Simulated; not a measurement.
# CaCl₂ seen along its three axes

CaCl₂ in the tetragonal space group P4₂/mnm, with a = 6.593 Å and c = 4.263 Å. The picture shows the structure after relaxing cell and atoms with RPBE.

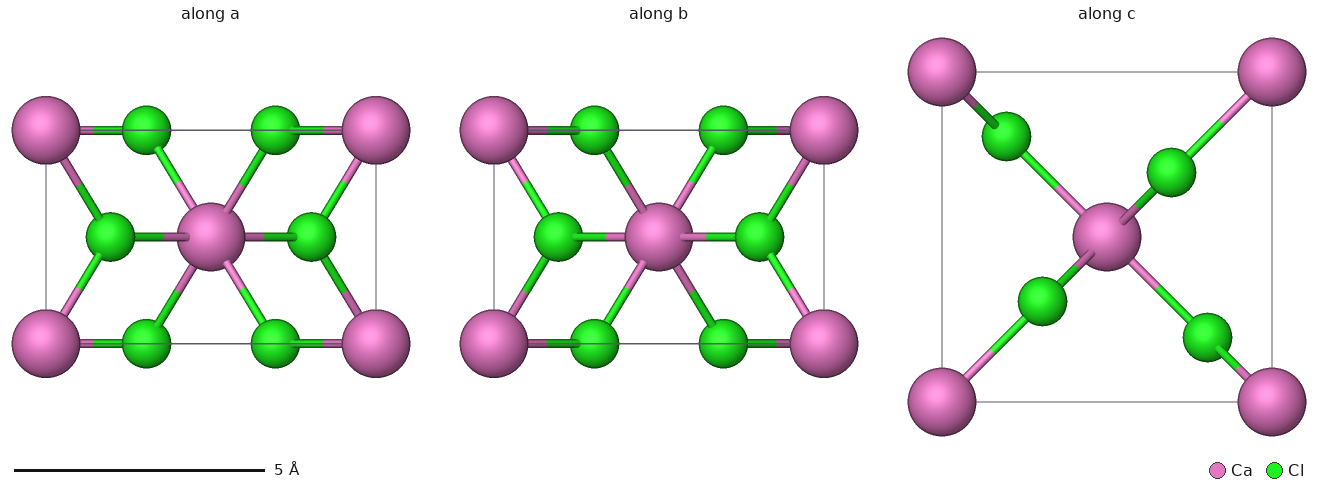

Down c the outline of the cell is a square, 6.59 Å on a side. The other two views show the cell's height c = 4.26 Å.

Atoms that lie behind one another merge in such a view: the 15 balls drawn show at 11 places down a, 11 places down b and 9 places down c.

The run (cell relaxation, RPBE, CaCl2, 6 atoms, k-mesh 4×4×6, cutoff 420 eV) took 10 s on 8 threads of Arm Neoverse V2, shared host.
